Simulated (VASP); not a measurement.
# Lattice vibrations of InGe, part 3 of 3

How does the lattice of InGe vibrate? The cell is invented: it takes the structure of a Materials Project entry for GeSb (space group 123 there), with some of its atoms replaced by other elements, volume scaled by an estimate. It may not be a known or stable phase.

VASP 6.6.1; r2SCAN; plane waves and PAW (In, Ge); invented cell.

So far. Step 2 (Relax the host): The run ended after 4 ionic steps, 0.027 eV below its first step, once forces and stress met EDIFFG = -0.02. Step 3 (Tight relaxation): The run ended after 5 ionic steps, 0.028 eV below its first step, once forces and stress met EDIFFG = -0.002.

**4. Force constants in the supercell**

System of this step: InGe. Symmetry: P4/mmm, No. 123, tetragonal system. The conventional cell has a = 2.867 Å, b = 2.867 Å, c = 5.770 Å, α = 90.00°, β = 90.00°, γ = 90.00°. In has 4 In at 2.87 Å and 2 Ge at 2.89 Å nearest. Ge has 4 Ge at 2.87 Å and 2 In at 2.89 Å nearest. it takes the structure of a Materials Project entry for GeSb (space group 123 there), with some of its atoms replaced by other elements, volume scaled by an estimate. Farther neighbours are not listed.

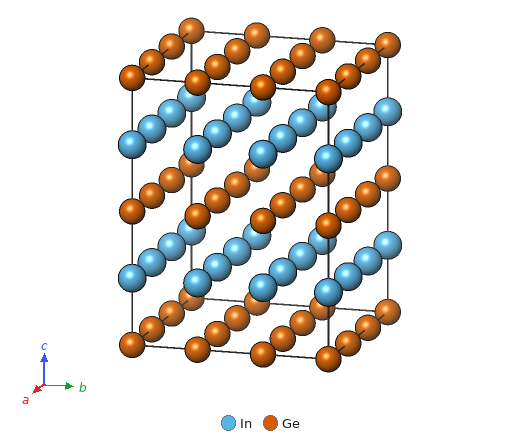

The cell of this step (indium blue, germanium orange). Some periodic images of atoms are drawn too.

Each independent atom is moved by 0.015 Å both ways; the forces give the force constants out to half the supercell.

INCAR reads:

```
SYSTEM = InGe
PREC = Accurate
ENCUT = 350
EDIFF = 1E-07
NELM = 120
ISMEAR = 1
SIGMA = 0.2
LREAL = Auto
ALGO = Normal
METAGGA = R2SCAN
LASPH = .TRUE.
LWAVE = .FALSE.
LCHARG = .FALSE.
KPAR = 4
IBRION = 6
NSW = 1
NFREE = 2
POTIM = 0.015
ISIF = 0
ADDGRID = .TRUE.
```

POSCAR reads:

```
InGe
1.0
    8.6012826444      0.0000000000      0.0000000000
    0.0000000000      8.6012826444      0.0000000000
    0.0000000000      0.0000000000     11.5404709968
In Ge
18 18
Direct
    0.0000000000      0.0000000000      0.2500000000
    0.0000000000      0.0000000000      0.7500000000
    0.0000000000      0.3333333333      0.2500000000
    0.0000000000      0.3333333333      0.7500000000
    0.0000000000      0.6666666667      0.2500000000
    0.0000000000      0.6666666667      0.7500000000
    0.3333333333      0.0000000000      0.2500000000
    0.3333333333      0.0000000000      0.7500000000
    0.3333333333      0.3333333333      0.2500000000
    0.3333333333      0.3333333333      0.7500000000
    0.3333333333      0.6666666667      0.2500000000
    0.3333333333      0.6666666667      0.7500000000
    0.6666666667      0.0000000000      0.2500000000
    0.6666666667      0.0000000000      0.7500000000
    0.6666666667      0.3333333333      0.2500000000
    0.6666666667      0.3333333333      0.7500000000
    0.6666666667      0.6666666667      0.2500000000
    0.6666666667      0.6666666667      0.7500000000
    0.0000000000      0.0000000000      0.0000000000
    0.0000000000      0.0000000000      0.5000000000
    0.0000000000      0.3333333333      0.0000000000
    0.0000000000      0.3333333333      0.5000000000
    0.0000000000      0.6666666667      0.0000000000
    0.0000000000      0.6666666667      0.5000000000
    0.3333333333      0.0000000000      0.0000000000
    0.3333333333      0.0000000000      0.5000000000
    0.3333333333      0.3333333333      0.0000000000
    0.3333333333      0.3333333333      0.5000000000
    0.3333333333      0.6666666667      0.0000000000
    0.3333333333      0.6666666667      0.5000000000
    0.6666666667      0.0000000000      0.0000000000
    0.6666666667      0.0000000000      0.5000000000
    0.6666666667      0.3333333333      0.0000000000
    0.6666666667      0.3333333333      0.5000000000
    0.6666666667      0.6666666667      0.0000000000
    0.6666666667      0.6666666667      0.5000000000
```

KPOINTS reads:

```
Automatic mesh
0
Gamma
4 4 3
0 0 0
```

PAW data sets: In and Ge (PBE family, release 64).

Run with:

```console
$ mpirun -np 4 vasp_std
```

The program printed:

```text
[banner, memory and clock lines left out]
running    4 mpi-ranks, on    1 nodes
 distrk:  each k-point on    1 cores,    4 groups
 distr:  one band on    1 cores,    1 groups

 POSCAR found type information on POSCAR InGe
 POSCAR found :  2 types and      36 ions
 [... a notice as in an earlier step ...]

 LDA part: xc-table for (None), standard interpolation
 POSCAR, INCAR and KPOINTS ok, starting setup
 FFT: planning ... GRIDC
 FFT: planning ... GRID_SOFT
 FFT: planning ... GRID
 WAVECAR not read
 entering main loop
       N       E                     dE             d eps       ncg     rms          rms(c)
DAV:   1    -0.115417680034E+03   -0.11542E+03   -0.35486E+04  1968   0.932E+02
DAV:   2    -0.607606728404E+03   -0.49219E+03   -0.47265E+03  2280   0.152E+02
DAV:   3    -0.652055132834E+03   -0.44448E+02   -0.42683E+02  2408   0.461E+01
DAV:   4    -0.653329831849E+03   -0.12747E+01   -0.12447E+01  2368   0.775E+00
DAV:   5    -0.653364446414E+03   -0.34615E-01   -0.34474E-01  2536   0.111E+00    0.127E+01
DAV:   6    -0.645435775536E+03    0.79287E+01   -0.37259E+00  2288   0.554E+00    0.835E+00
DAV:   7    -0.645499279363E+03   -0.63504E-01   -0.57181E-01  2408   0.206E+00    0.883E-01
DAV:   8    -0.645501644372E+03   -0.23650E-02   -0.19775E-02  2432   0.373E-01    0.630E-01
DAV:   9    -0.645505663984E+03   -0.40196E-02   -0.13264E-02  2416   0.308E-01    0.225E-01
DAV:  10    -0.645505172662E+03    0.49132E-03   -0.17420E-03  2352   0.107E-01    0.473E-02
DAV:  11    -0.645505173956E+03   -0.12940E-05   -0.47542E-04  2480   0.420E-02    0.258E-02
DAV:  12    -0.645505184619E+03   -0.10663E-04   -0.50977E-05  2360   0.177E-02    0.523E-03
DAV:  13    -0.645505191787E+03   -0.71677E-05   -0.36778E-06  2288   0.543E-03    0.151E-03
DAV:  14    -0.645505192217E+03   -0.43058E-06   -0.41334E-07  2120   0.146E-03    0.629E-04
DAV:  15    -0.645505191281E+03    0.93616E-06   -0.60778E-08  1344   0.650E-04    0.209E-04
DAV:  16    -0.645505191013E+03    0.26836E-06   -0.67877E-09  1344   0.271E-04    0.173E-04
DAV:  17    -0.645505191095E+03   -0.82284E-07   -0.16485E-09  1344   0.106E-04
   1 F= -.64550519E+03 E0= -.64551954E+03  d E =0.430440E-01
 Found     4 degrees of freedom:
 Finite differences POTIM= 0.01500 DOF=   4
 bond charge predicted
       N       E                     dE             d eps       ncg     rms          rms(c)
DAV:   1    -0.645504342826E+03    0.84819E-03   -0.21136E-02  3048   0.306E-01    0.743E-02
DAV:   2    -0.645504516019E+03   -0.17319E-03   -0.12478E-03  3510   0.684E-02    0.141E-02
DAV:   3    -0.645504519108E+03   -0.30890E-05   -0.28647E-05  3564   0.114E-02    0.907E-03
DAV:   4    -0.645504520763E+03   -0.16555E-05   -0.48318E-06  3416   0.517E-03    0.266E-03
DAV:   5    -0.645504520960E+03   -0.19668E-06   -0.37662E-07  3340   0.141E-03    0.201E-03
DAV:   6    -0.645504520994E+03   -0.33547E-07   -0.77271E-08  2086   0.721E-04
   2 F= -.64550452E+03 E0= -.64551886E+03  d E =0.430319E-01
[...]
3 F= -.64550452E+03 E0= -.64551886E+03  d E =0.430319E-01
[...]
4 F= -.64550483E+03 E0= -.64551917E+03  d E =0.430328E-01
[...]
5 F= -.64550483E+03 E0= -.64551917E+03  d E =0.430328E-01
[...]
6 F= -.64550507E+03 E0= -.64551942E+03  d E =0.430332E-01
[...]
7 F= -.64550507E+03 E0= -.64551942E+03  d E =0.430332E-01
[...]
8 F= -.64550478E+03 E0= -.64551912E+03  d E =0.430332E-01
 Finite differences progress:
  Degree of freedom:   4/  4
  Displacement:        1/  2
  Total:               7/  8
 bond charge predicted
       N       E                     dE             d eps       ncg     rms          rms(c)
DAV:   1    -0.645502818144E+03    0.19587E-02   -0.22493E-01  1986   0.108E+00    0.151E-01
DAV:   2    -0.645504740551E+03   -0.19224E-02   -0.13065E-02  2274   0.234E-01    0.378E-02
DAV:   3    -0.645504767092E+03   -0.26541E-04   -0.32620E-04  2484   0.353E-02    0.248E-02
DAV:   4    -0.645504775328E+03   -0.82352E-05   -0.49038E-05  2272   0.165E-02    0.727E-03
DAV:   5    -0.645504776510E+03   -0.11823E-05   -0.79980E-06  2246   0.601E-03    0.618E-03
DAV:   6    -0.645504776733E+03   -0.22348E-06   -0.66737E-07  2392   0.198E-03    0.244E-03
DAV:   7    -0.645504776705E+03    0.27861E-07   -0.15514E-07  1570   0.966E-04
   9 F= -.64550478E+03 E0= -.64551912E+03  d E =0.430332E-01
 Finite differences progress:
  Degree of freedom:   4/  4
  Displacement:        2/  2
  Total:               8/  8
```

Wall time 40 min (4 MPI ranks of AMD EPYC 9R14 (Zen 4), shared host); peak memory 5.2 GiB; 2.6 h of CPU time.

Parts of OUTCAR (step 4):

```text
  LATTYP: Found a simple tetragonal cell.
 ALAT       =     8.6012826444
 C/A-ratio  =     1.3417151225

The static configuration has the point symmetry D_4h.

 Found     12 irreducible k-points:

   k-points           NKPTS =     12   k-points in BZ     NKDIM =     12   number of bands    NBANDS=     82

   dimension x,y,z NGX =    54 NGY =   54 NGZ =   70
   dimension x,y,z NGXF=   108 NGYF=  108 NGZF=  140

   ENCUT  =  350.0 eV  25.72 Ry    5.07 a.u.  13.12 13.12 17.60*2*pi/ulx,y,z

   NELECT =     126.0000    total number of electrons

 E-fermi :   4.3686

 k-point     1 :       0.0000    0.0000    0.0000
  band No.  band energies     occupation
    ...
     57       3.6280      2.00000
     58       4.0576      2.05027
     59       4.0576      2.05028
     60       4.0576      2.05029
     61       4.0576      2.05029
     62       4.4871      0.16697
     63       4.4874      0.16557
     64       4.4874      0.16557
     65       4.4874      0.16542
     66       4.5859     -0.06383
    ...

 k-point     2 :       0.2500    0.0000    0.0000
  band No.  band energies     occupation
    ...
     57       3.6896      2.00002
     58       3.6896      2.00002
     59       4.1167      2.07056
     60       4.1168      2.07057
     61       4.2450      1.85587
     62       4.4479      0.38404
     63       4.6323     -0.06855
     64       4.6323     -0.06855
     65       4.6841     -0.04823
     66       4.6841     -0.04822
    ...

  energy-cutoff  :      350.00
  volume of cell :      853.79
      direct lattice vectors                 reciprocal lattice vectors
     8.601282644  0.000000000  0.000000000     0.116261730  0.000000000  0.000000000
     0.000000000  8.601282644  0.000000000     0.000000000  0.116261730  0.000000000
     0.000000000  0.000000000 11.540470997     0.000000000  0.000000000  0.086651576

 POSITION                                       TOTAL-FORCE (eV/Angst)
 -----------------------------------------------------------------------------------
      0.00000      0.00000      2.88512        -0.000000      0.000000     -0.026470
      0.00000      0.00000      8.65535        -0.000000      0.000000     -0.028496
      0.00000      2.86709      2.88512        -0.000000     -0.001440     -0.001731
      0.00000      2.86709      8.65535        -0.000000      0.001492     -0.001651
      0.00000      5.73419      2.88512        -0.000000      0.001440     -0.001731
      0.00000      5.73419      8.65535        -0.000000     -0.001492     -0.001651
      2.86709      0.00000      2.88512        -0.001440      0.000000     -0.001731
      2.86709      0.00000      8.65535         0.001492      0.000000     -0.001651
      2.86709      2.86709      2.88512         0.000479      0.000479      0.000053
      2.86709      2.86709      8.65535        -0.000489     -0.000489      0.000112
      2.86709      5.73419      2.88512         0.000479     -0.000479      0.000053
      2.86709      5.73419      8.65535        -0.000489      0.000489      0.000112
      5.73419      0.00000      2.88512         0.001440      0.000000     -0.001731
      5.73419      0.00000      8.65535        -0.001492      0.000000     -0.001651
      5.73419      2.86709      2.88512        -0.000479      0.000479      0.000053
      5.73419      2.86709      8.65535         0.000489     -0.000489      0.000112
      5.73419      5.73419      2.88512        -0.000479     -0.000479      0.000053
      5.73419      5.73419      8.65535         0.000489      0.000489      0.000112
      0.00000      0.00000     -0.01500        -0.000000      0.000000      0.055719
      0.00000      0.00000      5.77024        -0.000000      0.000000      0.009910
      0.00000      2.86709      0.00000        -0.000000     -0.000068      0.002467
      0.00000      2.86709      5.77024        -0.000000      0.000022     -0.002218
      0.00000      5.73419      0.00000        -0.000000      0.000068      0.002467
      0.00000      5.73419      5.77024        -0.000000     -0.000022     -0.002218
      2.86709      0.00000      0.00000        -0.000068      0.000000      0.002467
      2.86709      0.00000      5.77024         0.000022      0.000000     -0.002218
      2.86709      2.86709      0.00000         0.000049      0.000049     -0.000260
      2.86709      2.86709      5.77024         0.000003      0.000003      0.000562
      2.86709      5.73419      0.00000         0.000049     -0.000049     -0.000260
      2.86709      5.73419      5.77024         0.000003     -0.000003      0.000562
      5.73419      0.00000      0.00000         0.000068      0.000000      0.002467
      5.73419      0.00000      5.77024        -0.000022      0.000000     -0.002218
      5.73419      2.86709      0.00000        -0.000049      0.000049     -0.000260
      5.73419      2.86709      5.77024        -0.000003      0.000003      0.000562
      5.73419      5.73419      0.00000        -0.000049     -0.000049     -0.000260
      5.73419      5.73419      5.77024        -0.000003     -0.000003      0.000562
 -----------------------------------------------------------------------------------
    total drift:                                0.000000      0.000000     -0.001465

  FREE ENERGIE OF THE ION-ELECTRON SYSTEM (eV)
  ---------------------------------------------------
[...]
X         Y         Z           dx          dy          dz
      0.000000  0.000000  2.885118     0.282126   -0.015724    0.000000
      0.000000  0.000000  8.655353     0.282126   -0.015724    0.000000
      0.000000  2.867094  2.885118     0.282126   -0.131216   -0.000000
      0.000000  2.867094  8.655353     0.282126   -0.131216   -0.000000
      0.000000  5.734188  2.885118     0.282126    0.146941   -0.000000
      0.000000  5.734188  8.655353     0.282126    0.146941   -0.000000
      2.867094  0.000000  2.885118    -0.172217   -0.015724    0.000000
      2.867094  0.000000  8.655353    -0.172217   -0.015724    0.000000
      2.867094  2.867094  2.885118    -0.172217   -0.131216   -0.000000
      2.867094  2.867094  8.655353    -0.172217   -0.131216   -0.000000
      2.867094  5.734188  2.885118    -0.172217    0.146941    0.000000
      2.867094  5.734188  8.655353    -0.172217    0.146941    0.000000
      5.734188  0.000000  2.885118    -0.109909   -0.015724    0.000000
      5.734188  0.000000  8.655353    -0.109909   -0.015724    0.000000
      5.734188  2.867094  2.885118    -0.109909   -0.131216   -0.000000
      5.734188  2.867094  8.655353    -0.109909   -0.131216   -0.000000
      5.734188  5.734188  2.885118    -0.109909    0.146941    0.000000
      5.734188  5.734188  8.655353    -0.109909    0.146941    0.000000
      0.000000  0.000000  0.000000     0.055809   -0.003111   -0.000000
      0.000000  0.000000  5.770235     0.055809   -0.003111   -0.000000
      0.000000  2.867094  0.000000     0.055809   -0.025957    0.000000
      0.000000  2.867094  5.770235     0.055809   -0.025957    0.000000
      0.000000  5.734188  0.000000     0.055809    0.029067    0.000000
      0.000000  5.734188  5.770235     0.055809    0.029067    0.000000
      2.867094  0.000000  0.000000    -0.034068   -0.003111   -0.000000
      2.867094  0.000000  5.770235    -0.034068   -0.003111   -0.000000
      2.867094  2.867094  0.000000    -0.034068   -0.025957    0.000000
      2.867094  2.867094  5.770235    -0.034068   -0.025957    0.000000
      2.867094  5.734188  0.000000    -0.034068    0.029067   -0.000000
      2.867094  5.734188  5.770235    -0.034068    0.029067   -0.000000
      5.734188  0.000000  0.000000    -0.021742   -0.003111   -0.000000
      5.734188  0.000000  5.770235    -0.021742   -0.003111   -0.000000
      5.734188  2.867094  0.000000    -0.021742   -0.025957    0.000000
      5.734188  2.867094  5.770235    -0.021742   -0.025957    0.000000
      5.734188  5.734188  0.000000    -0.021742    0.029067   -0.000000
      5.734188  5.734188  5.770235    -0.021742    0.029067   -0.000000

   3 f  =    4.707911 THz    29.580680 2PiTHz  157.039021 cm-1    19.470348 meV
             X         Y         Z           dx          dy          dz
      0.000000  0.000000  2.885118     0.089579    0.092571    0.000000
      0.000000  0.000000  8.655353     0.089579    0.092571    0.000000
      0.000000  2.867094  2.885118     0.089579    0.125879   -0.000000
      0.000000  2.867094  8.655353     0.089579    0.125879   -0.000000
      0.000000  5.734188  2.885118     0.089579   -0.218450   -0.000000
      0.000000  5.734188  8.655353     0.089579   -0.218450   -0.000000
      2.867094  0.000000  2.885118    -0.240006    0.092571    0.000000
      2.867094  0.000000  8.655353    -0.240006    0.092571    0.000000
      2.867094  2.867094  2.885118    -0.240006    0.125879   -0.000000
      2.867094  2.867094  8.655353    -0.240006    0.125879   -0.000000
      2.867094  5.734188  2.885118    -0.240006   -0.218450   -0.000000
      2.867094  5.734188  8.655353    -0.240006   -0.218450   -0.000000
      5.734188  0.000000  2.885118     0.150427    0.092571    0.000000
      5.734188  0.000000  8.655353     0.150427    0.092571    0.000000
      5.734188  2.867094  2.885118     0.150427    0.125879   -0.000000
      5.734188  2.867094  8.655353     0.150427    0.125879   -0.000000
      5.734188  5.734188  2.885118     0.150427   -0.218450   -0.000000
      5.734188  5.734188  8.655353     0.150427   -0.218450    0.000000
      0.000000  0.000000  0.000000     0.017720    0.018312   -0.000000
      0.000000  0.000000  5.770235     0.017720    0.018312   -0.000000
      0.000000  2.867094  0.000000     0.017720    0.024901    0.000000
      0.000000  2.867094  5.770235     0.017720    0.024901    0.000000
      0.000000  5.734188  0.000000     0.017720   -0.043213    0.000000
      0.000000  5.734188  5.770235     0.017720   -0.043213    0.000000
      2.867094  0.000000  0.000000    -0.047477    0.018312   -0.000000
      2.867094  0.000000  5.770235    -0.047477    0.018312   -0.000000
      2.867094  2.867094  0.000000    -0.047477    0.024901    0.000000
      2.867094  2.867094  5.770235    -0.047477    0.024901    0.000000
      2.867094  5.734188  0.000000    -0.047477   -0.043213    0.000000
      2.867094  5.734188  5.770235    -0.047477   -0.043213    0.000000
      5.734188  0.000000  0.000000     0.029757    0.018312   -0.000000
      5.734188  0.000000  5.770235     0.029757    0.018312   -0.000000
      5.734188  2.867094  0.000000     0.029757    0.024901    0.000000
      5.734188  2.867094  5.770235     0.029757    0.024901    0.000000
      5.734188  5.734188  0.000000     0.029757   -0.043213   -0.000000
      5.734188  5.734188  5.770235     0.029757   -0.043213   -0.000000
    [... 4092 further lines ...]
      5.734188  2.867094  5.770235     0.032355   -0.026467   -0.000000
      5.734188  5.734188  0.000000    -0.008426   -0.026467   -0.000000
      5.734188  5.734188  5.770235    -0.008426   -0.026467   -0.000000

 ELASTIC MODULI CONTR FROM IONIC RELAXATION (kBar)
 Direction    XX          YY          ZZ          XY          YZ          ZX
 --------------------------------------------------------------------------------
 XX           0.0000      0.0000      0.0000      0.0000      0.0000      0.0000
 YY           0.0000      0.0000      0.0000      0.0000      0.0000      0.0000
 ZZ           0.0000      0.0000      0.0000      0.0000      0.0000      0.0000
 XY           0.0000      0.0000      0.0000      0.0000      0.0000      0.0000
 YZ           0.0000      0.0000      0.0000      0.0000      0.0000      0.0000
 ZX           0.0000      0.0000      0.0000      0.0000      0.0000      0.0000
 --------------------------------------------------------------------------------

[... 1 part as in an earlier step ...]

[... 7 further parts left out ...]
```

The last energy, forces, stress and levels in OUTCAR belong to the last displaced cell, not to the cell of POSCAR.

Numbers from this step:

| Item | Value |
| --- | --- |
| electrons | 126 |
| lowest frequency | -65.24 cm⁻¹ |
| highest frequency | 181.1 cm⁻¹ |
| dynamically stable | no |

No long-range dipole term. The phonon branches at the labelled points (cm⁻¹):

```tsv
point	branch 1	branch 2	branch 3	branch 4	branch 5	branch 6
Γ	0	0	0	33	33	168
X	-35	-11	70	109	153	181
M	-61	-61	-2	143	159	159
Γ	0	0	0	33	33	168
Z	28	28	36	36	121	124
R	-28	59	76	111	115	172
A	-65	-65	47	77	156	156
Z	28	28	36	36	121	124
jump to X	-35	-11	70	109	153	181
R	-28	59	76	111	115	172
jump to M	-61	-61	-2	143	159	159
A	-65	-65	47	77	156	156
```

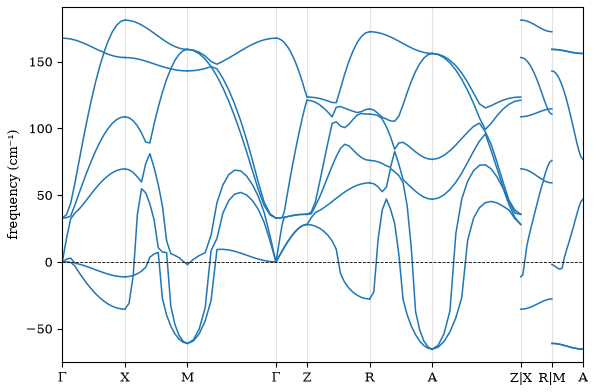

Phonon branches along the path.

The phonon density of states has structure finer than the step of the table below, so its rows give means over 20 cm⁻¹, whole bins alone (the curve runs from -89.1 to 205 cm⁻¹). Peaks (cm⁻¹: height): 10.9: 0.0507, 46.2: 0.0637, 87.4: 0.0341, 156.5: 0.0471.

The phonon density of states by frequency; means over each step:

```tsv
frequency (cm⁻¹)	phonon density of states (states/cm⁻¹/cell)
-60	0.00430
-40	0.00590
-20	0.00697
0	0.0112
20	0.0240
40	0.0444
60	0.0444
80	0.0311
100	0.0285
120	0.0251
140	0.0347
160	0.0346
180	0.00527
```

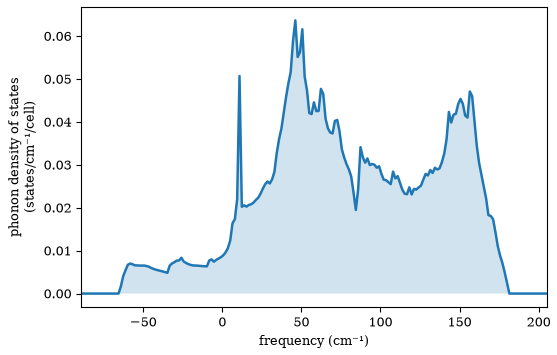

Phonon density of states, plotted against frequency.

**5. Results**

```json
{
  "highest frequency": "181 cm⁻¹",
  "lowest frequency": "-65.2 cm⁻¹"
}
```

In words: The spectrum reaches 181 cm⁻¹, and its lowest point lies at -65 cm⁻¹. Imaginary modes (printed as negative) make the structure unstable in the harmonic picture at these settings. Where their wave vectors fit the supercell they are computed directly; elsewhere they may come from the interpolation. Frequencies between the wave vectors that fit the supercell are interpolated.

[Lines on the potential files, build, host, timing and source positions are cut from VASP's logs without a mark.]

[Logs are printed without paths, hosts, clocks, repeated set-up lines and the standing remarks that a program may print on its own settings, such as how far it seeks lower states.]

[Hosts, paths, dates, database ids (printed as entryN), source tags and the programs' standing remarks are cut or masked in the printed files.]

[Runs that stopped without an error message from VASP are left out.]
